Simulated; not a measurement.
## Zr15CoS32 (charge +1): single-point calculation (part 1 of 2)

System: Zr15CoS32 (defect cell, 48 atoms in the cell, total charge +1).
Method: DFT, PBE, plane waves, PAW, spin-polarised.

The structure derives from a Materials Project entry.

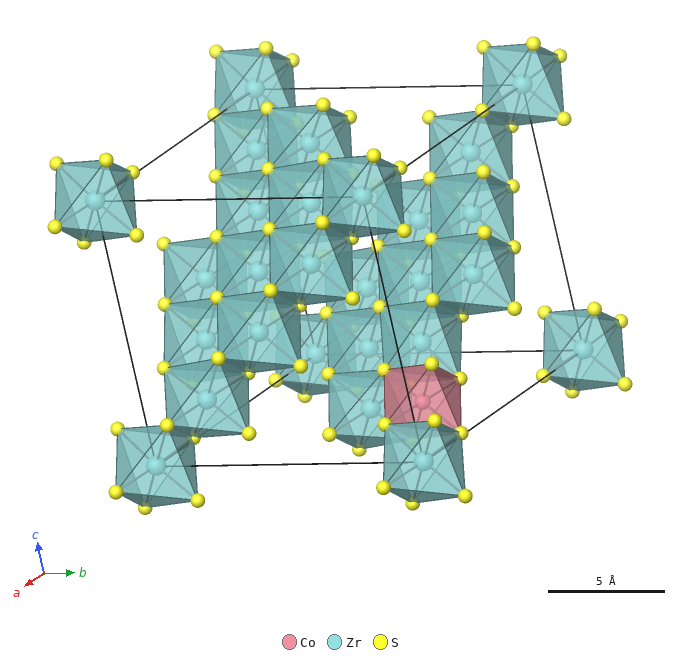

*The input geometry (polyhedral view of the cell of the calculation, seen at an oblique angle; polyhedra are completed across the faces of the cell). An atom can appear more than once, as a periodic image.*

Input
```yaml
crystal:
  lattice:
    - [-7.3704166232, -6.3829680322, 6.7579086874]
    - [7.3704166232, -6.3829680322, -6.7579086874]
    - [7.3704166232, 6.3829680322, 6.7579086874]
  atoms:
    - { symbol: Co, position: [0.75, 0.875, 0.125], spin: 4.0 }
    - { symbol: Zr, position: [0.5032651649, 0.5057609226, 0.001524829] }
    - { symbol: Zr, position: [0.75, 0.121238111, 0.371238111] }
    - { symbol: Zr, position: [0.5032651649, 0.7517403359, 0.2475042423] }
    - { symbol: Zr, position: [0.25, 0.375, 0.125] }
    - { symbol: Zr, position: [0.75, 0.375, 0.625] }
    - { symbol: Zr, position: [-0.0032651649, -0.0017403359, 0.0024957577] }
    - { symbol: Zr, position: [0.4990657383, -0.0003941815, 0.4976573059] }
    - { symbol: Zr, position: [0.25, 0.6237665591, 0.3737665591] }
    - { symbol: Zr, position: [0.75, 0.628761889, 0.878761889] }
    - { symbol: Zr, position: [-0.0032651649, 0.2442390774, 0.248475171] }
    - { symbol: Zr, position: [0.4990657383, 0.2514084324, 0.7494599198] }
    - { symbol: Zr, position: [0.25, 0.875, 0.625] }
    - { symbol: Zr, position: [0.0009342617, 0.4985915676, 0.5005400802] }
    - { symbol: Zr, position: [0.25, 0.1262334409, 0.8762334409] }
    - { symbol: Zr, position: [0.0009342617, 0.7503941815, 0.7523426941] }
    - { symbol: S, position: [0.0598367848, 0.9170657864, 0.6442993718] }
    - { symbol: S, position: [0.8109981812, 0.5420829459, 0.5189152353] }
    - { symbol: S, position: [0.0574653357, 0.1653458593, 0.8938822839] }
    - { symbol: S, position: [0.8095604455, 0.792197461, 0.7686720488] }
    - { symbol: S, position: [0.5604125597, 0.419612667, 0.6443054642] }
    - { symbol: S, position: [0.0574653357, 0.4135830518, 0.1421194764] }
    - { symbol: S, position: [0.308766094, 0.0415174198, 0.5172486742] }
    - { symbol: S, position: [0.7998355324, 0.025455986, 0.0243795465] }
    - { symbol: S, position: [0.5740054047, 0.6873048606, 0.911399918] }
    - { symbol: S, position: [0.0598367848, 0.665537413, 0.3927709984] }
    - { symbol: S, position: [0.3099814251, 0.2947124804, 0.7693636175] }
    - { symbol: S, position: [0.8095604455, 0.2908883967, 0.2673629845] }
    - { symbol: S, position: [0.5740054047, 0.9126054866, 0.1367005441] }
    - { symbol: S, position: [0.309380825, 0.5421654561, 0.0172153689] }
    - { symbol: S, position: [0.5604125597, 0.1661070956, 0.3907998928] }
    - { symbol: S, position: [0.3099814251, 0.7906178076, 0.2652689447] }
    - { symbol: S, position: [0.7001644676, 0.724544014, 0.2256204535] }
    - { symbol: S, position: [0.4425346643, 0.3364169482, 0.1078805236] }
    - { symbol: S, position: [0.6904395545, 0.957802539, 0.4813279512] }
    - { symbol: S, position: [0.4425346643, 0.5846541406, 0.3561177161] }
    - { symbol: S, position: [0.190619175, 0.2078345439, 0.2327846311] }
    - { symbol: S, position: [0.6890018188, 0.2079170541, 0.7310847647] }
    - { symbol: S, position: [0.9259945953, 0.8373945133, 0.1132994559] }
    - { symbol: S, position: [0.4401632152, 0.8329342137, 0.6057006282] }
    - { symbol: S, position: [0.1900185749, 0.4552875196, 0.4806363825] }
    - { symbol: S, position: [0.6904395545, 0.4591116033, 0.9826370155] }
    - { symbol: S, position: [0.9259945953, 0.0626951394, 0.3386000819] }
    - { symbol: S, position: [0.4401632152, 0.084462587, 0.8572290015] }
    - { symbol: S, position: [0.191233906, 0.7084825802, 0.7327513258] }
    - { symbol: S, position: [0.9395874403, 0.3303873331, 0.6056945359] }
    - { symbol: S, position: [0.1900185749, 0.9593821924, 0.9847310552] }
    - { symbol: S, position: [0.9395874403, 0.5838929045, 0.8592001072] }
  host:
    lattice:
      - [3.6852083116, 0.0, 0.0]
      - [-1.8426041558, 3.1914840161, 0.0]
      - [0.0, 0.0, 6.7579086874]
    atoms:
      - { symbol: Zr, position: [0.0, 0.0, 0.0] }
      - { symbol: S, position: [0.6666666667, 0.3333333333, 0.7856836291] }
      - { symbol: S, position: [0.3333333333, 0.6666666667, 0.2143163709] }
total_charge: 1
basis:
  ecutwfc: 420
  xc_grid: 2
kpoints:
  mp_grid: { grid: [2, 2, 2], shift: [0.5, 0.5, 0.5] }
hamiltonian:
  xc: pbe
scf:
  occupations: { method: gaussian, width: 0.01 }
  convergence: { dr2_threshold: 0.0001 }
output:
  forces: true
  eigenvalues: true
magnetization:
  spin_polarized: true
accuracy: low
```

Machine: 4 threads of Oxide Virtual Turin-like (Zen 5), 32 GiB of memory available, shared host.

Run as:
```bash
dft run input.yaml --threads 4 --pin off --max-ram 10240MiB --backend cpu --events-out ev --progress --plain --runs-dir out
```

Log
```
Warning: where an SCF of this run starts from atoms to list the orders of its open shells, Co (site 0, from 0) starts with 3.00 μB on its 3d shell, in the place of the 4.00 μB that the deck gives it: its open shells can hold no more by Hund's first rule. To start from spheres of the given moment, type scf.initial_density.shell_occupations: []
Warning: scf.convergence.dr2_threshold = 1e-4 eV is looser than this run's default, which is 1e-7 eV or tighter. The error in the forces grows as the threshold's square root, so leave the key out unless less accurate forces are enough
Engine: dft, x86_64-unknown-linux-gnu
Pseudopotentials: kind: paw
Pseudopotential: Co, paw, valence charge 17, recommended cutoff 420 eV (normal), Co.paw
Pseudopotential: Zr, paw, valence charge 12, recommended cutoff 420 eV (normal), Zr.paw
Pseudopotential: S, paw, valence charge 6, recommended cutoff 420 eV (normal), S.paw
Functional definition: PBE
  parameter kappa = 0.804
  parameter beta = 0.06672455060314922
  exchange = pbe_x(kappa = kappa, mu = beta*pi^2/3)
  correlation = pbe_c(beta = beta)
Crystal: 48 atoms, lattice volume = 1271.707 Å³
Basis set: ecut = 420 eV, 24871 PW (Γ), exchange–correlation on 160×160×160 points (8 copies of the dense FFT grid, shifted against one another)
Bands: 244, of which v1, the nominal top of the filled ones, is band 194 counted from 1 (193 counted from 0)
Symmetry: 4 space group operations
Space group: C2/m (ITA 12), of the structure as read, at distance tolerance 1.1e-4 Å
Magnetic group: BNS 12.58 (UNI 65), of the structure as read, at distance tolerance 1.1e-4 Å
k-points: 4 of 8
Non-local potential: Co, projectors of the file, l = 0: 3, l = 1: 2, l = 2: 3, l = 3: 1
Non-local potential: Zr, projectors of the file, l = 0: 3, l = 1: 2, l = 2: 2, l = 3: 2
Non-local potential: S, projectors of the file, l = 0: 2, l = 1: 2, l = 2: 2
PAW form: soft (Blöchl's): semilocal exchange-correlation on the pseudo side does not see the compensation charge
PAW one-centre angular grid: Co, 590 points (default); XC on 64 Gauss nodes
PAW one-centre angular grid: Zr, 590 points (default); XC on 64 Gauss nodes
PAW one-centre angular grid: S, 110 points (default); XC on 64 Gauss nodes
Initial density: superposition of atomic densities (chi_scale 0.1, normalization cell, long waves kept (reshape's long-wave potential 0.30 eV rms))
Starting moments: Σ|m| = 4 μB on 1 of 48 sites
Initial wavefunctions: pseudopotential atomic-orbital guess
Functional: x = pbe(κ = 0.804, μ = 0.2195149727645171), c = pbe(β = 0.06672455060314922)
SCF iter   1: F=—  HF=-96849.570992 eV  |F-HF|=—  |Δ(HF+E_count)|=         —  Δρ=3.31e-2 (↑3.20e-2 ↓3.31e-2)  dr2=1.92e2  dr2_m=7.67e-2  M=2.997 μB ∫|m|=3.990 μB  β_m=0.30  ethr=3.10e-3  ⟨swp⟩=6.8  Hψ=7651  notcnv=0  defer=109
Mixer restart at iter 1: flushing history
preconditioner: auto → Resta (q_TF=auto, 2.239 Å⁻¹)  ε∞=7.6  [insulator: Δε(μ)=0.010 eV  Ē_g=6.546 eV  σ=0.010 eV  W_gap=0.52  n_scr=240 (ndim 8)  ℏωp=16.8 eV  f_vac=0.111  D(μ)=35.02/eV (n_scr^D=240)  ε∞_Penn≈7.6]
spin=Collinear: Resta preconditioning applied to the charge; magnetization (m = ρ↑ − ρ↓) channel mixes plain (no charge-response kernel on spin).
SCF iter   2: F=—  HF=-96830.490789 eV  |F-HF|=—  |Δ(HF+E_count)|=    1.91e1  Δρ=2.45e-2 (↑1.56e-2 ↓2.45e-2)  dr2=3.41e1  dr2_m=1.95e0  M=1.997 μB ∫|m|=2.559 μB  β_m=0.35  ethr=3.10e-3  ⟨swp⟩=3.9  Hψ=4605  notcnv=0  defer=346
preconditioner: auto → Kerker (q_TF=auto, 2.239 Å⁻¹)  [metal: Δε(μ)=0.003 eV  Ē_g=6.928 eV  σ=0.010 eV  W_gap=0.17  n_scr=240 (ndim 8)  ℏωp=16.8 eV  f_vac=0.098  D(μ)=73.75/eV (n_scr^D=726)]
spin=Collinear: Kerker preconditioning applied to the charge; magnetization (m = ρ↑ − ρ↓) channel mixes plain (no charge-response kernel on spin).
SCF iter   3: F=—  HF=-96827.058850 eV  |F-HF|=—  |Δ(HF+E_count)|=    3.43e0  Δρ=1.47e-2 (↑1.47e-2 ↓1.16e-2)  dr2=1.43e1  dr2_m=1.07e0  M=1.941 μB ∫|m|=2.475 μB  β_m=0.45  ethr=3.10e-3  ⟨swp⟩=2.1  Hψ=3851  notcnv=0  defer=353
SCF iter   4: F=—  HF=-96824.324047 eV  |F-HF|=—  |Δ(HF+E_count)|=    2.73e0  Δρ=2.76e-2 (↑5.91e-3 ↓2.76e-2)  dr2=1.02e1  dr2_m=3.00e0  M=0.800 μB ∫|m|=1.193 μB  β_m=0.24  ethr=3.10e-3  ⟨swp⟩=2.5  Hψ=2916  notcnv=0  defer=353
SCF iter   5: F=—  HF=-96824.392853 eV  |F-HF|=—  |Δ(HF+E_count)|=   6.88e-2  Δρ=8.10e-3 (↑6.67e-3 ↓8.10e-3)  dr2=2.21e0  dr2_m=5.23e-1  M=0.990 μB ∫|m|=1.323 μB  β_m=0.46  ethr=2.62e-3  ⟨swp⟩=3.0  Hψ=3858  notcnv=0  defer=359
SCF iter   6: F=—  HF=-96823.974438 eV  |F-HF|=—  |Δ(HF+E_count)|=   4.18e-1  Δρ=2.90e-3 (↑1.61e-3 ↓2.90e-3)  dr2=5.91e-1  dr2_m=1.72e-2  M=0.997 μB ∫|m|=1.218 μB  β_m=0.73  ethr=5.70e-4  ⟨swp⟩=3.4  Hψ=2976  notcnv=0  defer=351
SCF iter   7: F=—  HF=-96824.086132 eV  |F-HF|=—  |Δ(HF+E_count)|=   1.12e-1  Δρ=5.19e-3 (↑1.02e-3 ↓5.19e-3)  dr2=4.50e-1  dr2_m=5.98e-2  M=1.019 μB ∫|m|=1.268 μB  β_m=0.87  ethr=1.52e-4  ⟨swp⟩=2.6  Hψ=3722  notcnv=0  defer=347
SCF iter   8: F=—  HF=-96824.130598 eV  |F-HF|=—  |Δ(HF+E_count)|=   4.45e-2  Δρ=1.99e-3 (↑1.99e-3 ↓5.95e-4)  dr2=3.78e-2  dr2_m=1.35e-2  M=1.000 μB ∫|m|=1.250 μB  β_m=0.93  ethr=1.16e-4  ⟨swp⟩=3.5  Hψ=3598  notcnv=0  defer=347
preconditioner: auto → Resta (q_TF=auto, 2.239 Å⁻¹)  ε∞=6.6  [insulator: Δε(μ)=0.016 eV  Ē_g=7.103 eV  σ=0.010 eV  W_gap=0.74  n_scr=240 (ndim 8)  ℏωp=16.8 eV  f_vac=0.152  D(μ)=14.82/eV (n_scr^D=62)  ε∞_Penn≈6.6]
spin=Collinear: Resta preconditioning applied to the charge; magnetization (m = ρ↑ − ρ↓) channel mixes plain (no charge-response kernel on spin).
SCF iter   9: F=—  HF=-96824.145338 eV  |F-HF|=—  |Δ(HF+E_count)|=   1.47e-2  Δρ=2.05e-3 (↑9.77e-4 ↓2.05e-3)  dr2=1.16e-1  dr2_m=3.73e-3  M=1.000 μB ∫|m|=1.257 μB  β_m=0.93  ethr=9.75e-6  ⟨swp⟩=3.6  Hψ=3892  notcnv=0  defer=347
SCF iter  10: F=—  HF=-96824.150612 eV  |F-HF|=—  |Δ(HF+E_count)|=   5.27e-3  Δρ=6.96e-4 (↑2.33e-4 ↓6.96e-4)  dr2=5.99e-3  dr2_m=2.14e-3  M=1.000 μB ∫|m|=1.270 μB  β_m=0.79  ethr=9.75e-6  ⟨swp⟩=3.4  Hψ=3617  notcnv=0  defer=347
SCF iter  11: F=—  HF=-96824.150341 eV  |F-HF|=—  |Δ(HF+E_count)|=   2.71e-4  Δρ=3.13e-4 (↑1.29e-4 ↓3.13e-4)  dr2=9.43e-4  dr2_m=5.27e-4  M=1.000 μB ∫|m|=1.267 μB  β_m=0.90  ethr=1.54e-6  ⟨swp⟩=2.0  Hψ=2954  notcnv=0  defer=347
SCF iter  12: F=—  HF=-96824.150526 eV  |F-HF|=—  |Δ(HF+E_count)|=   1.85e-4  Δρ=6.81e-5 (↑2.70e-5 ↓6.81e-5)  dr2=9.00e-5  dr2_m=1.47e-5  M=1.000 μB ∫|m|=1.264 μB  β_m=0.95  ethr=2.43e-7  ⟨swp⟩=2.0  Hψ=3528  notcnv=0  defer=347
SCF iter  13: F=—  HF=-96824.150582 eV  |F-HF|=—  |Δ(HF+E_count)|=   5.64e-5  Δρ=8.41e-5 (↑4.71e-5 ↓8.41e-5)  dr2=1.78e-4  dr2_m=6.26e-6  M=1.000 μB ∫|m|=1.263 μB  β_m=0.89  ethr=2.32e-8  ⟨swp⟩=2.0  Hψ=3505  notcnv=0  defer=347
SCF iter  14: F=—  HF=-96824.150573 eV  |F-HF|=—  |Δ(HF+E_count)|=   9.47e-6  Δρ=3.23e-5 (↑1.48e-5 ↓3.23e-5)  dr2=2.36e-5  dr2_m=1.30e-6  M=1.000 μB ∫|m|=1.264 μB  β_m=0.95  ethr=2.32e-8  ⟨swp⟩=2.0  Hψ=3504  notcnv=0  defer=347
SCF iter  15: F=-96824.150573 eV  HF=-96824.150574 eV  |F-HF|=5.61e-7  |Δ(HF+E_count)|=   1.11e-6  Δρ=1.09e-5 (↑3.29e-6 ↓1.09e-5)  dr2=1.29e-6  dr2_m=3.18e-7  M=1.000 μB ∫|m|=1.264 μB  ethr=6.08e-9  ⟨swp⟩=10.6  Hψ=9905  notcnv=0
SCF 1 converged in 15 iterations: F = -96824.150573 eV  dr2 = 1.29e-6
  greatest PAW one-centre occupation: 1.000 electrons in one spin orbital (limit 2), on the Co atom at site 0 (counted from 0), in its partial waves of l = 1
Symmetry: 2 space group operations
Initial density: read from a saved state, or passed on in memory by an earlier SCF of this step, an earlier step, the calling program or the single point that the run made first
Starting moments: Σ|m| = 4 μB on 1 of 48 sites; this step starts from the density that it was given
Initial wavefunctions: those read from a saved state, or passed on in memory by an earlier step or the calling program
iter 1 solved again at ethr=3.31e-10 eV; its pass at ethr=2.58e-7 eV (dr2=1.28e-6 eV) is discarded
SCF iter   1: F=—  HF=-96824.150574 eV  |F-HF|=—  |Δ(HF+E_count)|=         —  Δρ=1.09e-5 (↑3.30e-6 ↓1.09e-5)  dr2=1.28e-6  dr2_m=3.18e-7  M=1.000 μB ∫|m|=1.264 μB  ethr=3.31e-10  ⟨swp⟩=1.0  Hψ=7431  notcnv=0
preconditioner: auto → Resta (q_TF=auto, 2.239 Å⁻¹)  ε∞=6.7  [insulator: Δε(μ)=0.034 eV  Ē_g=7.061 eV  σ=0.010 eV  W_gap=0.98  n_scr=240 (ndim 8)  ℏωp=16.8 eV  f_vac=0.156  D(μ)=1.95/eV (n_scr^D=0)  ε∞_Penn≈6.7]
spin=Collinear: Resta preconditioning applied to the charge; magnetization (m = ρ↑ − ρ↓) channel mixes plain (no charge-response kernel on spin).
SCF iter   2: F=—  HF=-96824.150582 eV  |F-HF|=—  |Δ(HF+E_count)|=   8.39e-6  Δρ=7.62e-5 (↑3.67e-5 ↓7.62e-5)  dr2=1.59e-4  dr2_m=4.93e-6  M=1.000 μB ∫|m|=1.263 μB  β_m=0.30  ethr=3.31e-10  ⟨swp⟩=1.0  Hψ=7492  notcnv=0
SCF iter   3: F=—  HF=-96824.150613 eV  |F-HF|=—  |Δ(HF+E_count)|=   3.02e-5  Δρ=1.87e-4 (↑8.42e-5 ↓1.87e-4)  dr2=8.71e-4  dr2_m=3.29e-5  M=1.001 μB ∫|m|=1.265 μB  β_m=0.19  ethr=3.31e-10  ⟨swp⟩=1.0  Hψ=7300  notcnv=0  recentre
SCF iter   4: F=-96824.150573 eV  HF=-96824.150575 eV  |F-HF|=1.81e-6  |Δ(HF+E_count)|=   3.79e-5  Δρ=3.63e-6 (↑2.97e-6 ↓3.63e-6)  dr2=1.97e-6  dr2_m=2.24e-8  M=1.000 μB ∫|m|=1.264 μB  ethr=3.31e-10  ⟨swp⟩=1.0  Hψ=6199  notcnv=0
SCF 2 converged in 4 iterations: F = -96824.150573 eV  dr2 = 1.97e-6
WARN: the run takes no state from an SCF along what the orbitals of the run's state read of its open shells (or to have them read: on a GPU, or by another smearing), with 2 of the crystal's symmetry operations given up: the memory left no room for the minimisation of its SCF, so that no field was tried
SCF converged after 15 iterations
Magnetization: 1.0001 μB (194.5001 up, 193.4999 down)
Absolute magnetization: 1.2636 μB (∫|ρ↑−ρ↓|, with the PAW one-centre terms)
Spin contamination: 0.0161 ħ² per cell (⟨S²⟩ above its minimum at these occupations)
Per-site moments (μB) at R_I (Å): [(0.7165001990462281, 0.9706374335082996), (-0.0003617117698640566, 1.0606806462156932), (-9.812538370400296e-5, 1.0607818102247957), (-0.0003617117698641913, 1.0606806462156935), (-4.776623869233543e-5, 1.0622377482213738), (0.0003669530611917275, 1.0601657917418603), (-0.00036171176986417173, 1.0606806462156935), (-1.0356174171403678e-6, 1.061113014081254), (-0.00043195975310400867, 1.0623776932706261), (-9.81253837038682e-5, 1.0607818102247966), (-0.00036171176986420843, 1.060680646215693), (-1.0356174170430122e-6, 1.0611130140812537), (-0.0005672359330825902, 1.0629192131173528), (-1.035617416947569e-6, 1.0611130140812532), (-0.0004319597531040306, 1.0623776932706255), (-1.035617417145248e-6, 1.0611130140812537), (0.004326071952380906, 1.062377693270626), (0.004159415306099281, 1.0601657917418612), (0.004980137527790749, 1.0622377482213738), (0.010324455668010263, 1.0607818102247966), (0.0035325914990807024, 1.0611130140812537), (0.00498013752779082, 1.062237748221374), (0.006478407297766389, 1.0629192131173528), (0.006586975557441845, 0.9707909236448498), (0.007787129639391758, 0.9706374335083), (0.004326071952380871, 1.0623776932706261), (0.005284245956287398, 1.0627870805763449), (0.01032445566801037, 1.060781810224797), (0.007787129639391864, 0.9706374335083), (0.014298820001547636, 1.0606806462156932), (0.003532591499080668, 1.061113014081254), (0.005284245956287277, 1.062787080576344), (0.006586975557441827, 0.9707909236448514), (0.004980137527790876, 1.0622377482213738), (0.010324455668010187, 1.0607818102247957), (0.004980137527790823, 1.0622377482213738), (0.014298820001547584, 1.060680646215693), (0.004159415306099279, 1.0601657917418603), (0.007787129639391627, 0.9706374335082998), (0.004326071952380886, 1.0623776932706261), (0.0052842459562873695, 1.0627870805763446), (0.010324455668010346, 1.0607818102247968), (0.00778712963939184, 0.9706374335082996), (0.004326071952380925, 1.0623776932706255), (0.006478407297766394, 1.0629192131173533), (0.0035325914990807505, 1.0611130140812532), (0.005284245956287221, 1.0627870805763444), (0.003532591499080759, 1.0611130140812537)]
Free energy (F): -96824.150573 eV
Harris-Foulkes:  -96824.150574 eV  (|F-HF|=5.61e-7)
Internal energy: -96824.150476 eV  (E = F + TS)
E sigma→0 (E₀):  -96824.150525 eV
Entropy (-TS):   -0.000097 eV (-0.002 meV/atom)
Fermi energy:    4.822506 eV
--- Per-component energies (eV) ---
  E_band       = -3697.101852
  E_kinetic    = 8819.035552
  E_local      = -32177.565744  (includes V_loc(G=0)·N_el)
  E_nonlocal   = 2527.110697
  E_hartree    = 12408.138157
  E_xc         = -5682.415033
  E_vxc        = -5852.398217  (∫ρ·V_xc dr)
  E_paw        = -65018.613875  (= ΣΔE_a)
  E_vpaw       = -1829.656033  (= ΣTr[D̂ρ^β])
  E_aug_tail   = 0.000493  (compensation charges beyond the density's cutoff)
  E_ewald      = -17699.840723
  E_smearing   = -0.000097  (= −TS)
  E_closure    = -0.000000  (closes the sum)
  E_deformation_potential = 12.151287  (in the stress; not in F)
  Σ components = -96824.150573   (vs F -96824.150573, Δ=0.00e0)
```

Run time: the run behind this (48 atoms in its input) took 2.3 min on 4 threads of virtual AMD Turin (Zen 5). The machine was shared with other jobs. The program was a development build.
